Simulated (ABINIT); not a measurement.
# The band structure of RbH

RbH in the cubic space group Fm3̄m, with a = 6.037 Å. These bands were taken from an LDA calculation by ABINIT (a plane-wave cutoff of 844 eV). Dots are the computed points. Zero is the top of the valence band.

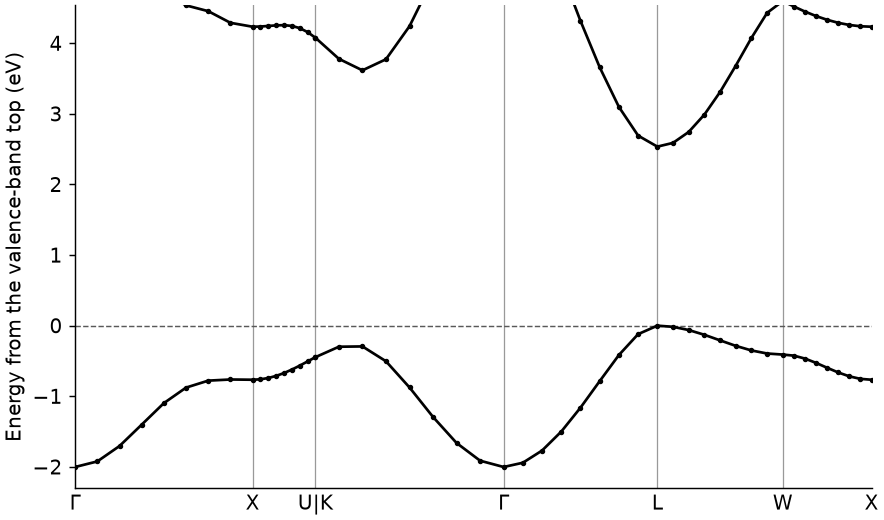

Both band edges lie at L on this path. The smallest gap on the path, 2.54 eV, is a vertical one to within 0.01 eV. The uppermost valence band stands alone and spans 2.0 eV. LDA as a rule gives too small a gap, so the measured one is probably larger.

| point | highest filled (eV) | lowest empty (eV) | difference (eV) |
| --- | --- | --- | --- |
| Γ | −2.00 | 6.54 | 8.54 |
| X | −0.77 | 4.23 | 5.00 |
| U | −0.45 | 4.08 | 4.52 |
| K | −0.45 | 4.08 | 4.52 |
| L | 0.00 | 2.54 | 2.54 |
| W | −0.41 | 4.60 | 5.01 |

Some of these levels lie outside the frame of the plot.

Wall times in the study that this comes from, which may hold more runs than are used here (ABINIT, LDA, RbH, 2 atoms, cutoff 31 Ha), all on 1 thread of Arm Neoverse V1, shared host:

| run | k-mesh | wall time |
| --- | --- | --- |
| SCF | 6×6×6 | 15 s |
| bands | – | 28 s |

Each time is that of one step. Some steps read the files of earlier runs, which need not all be listed here.
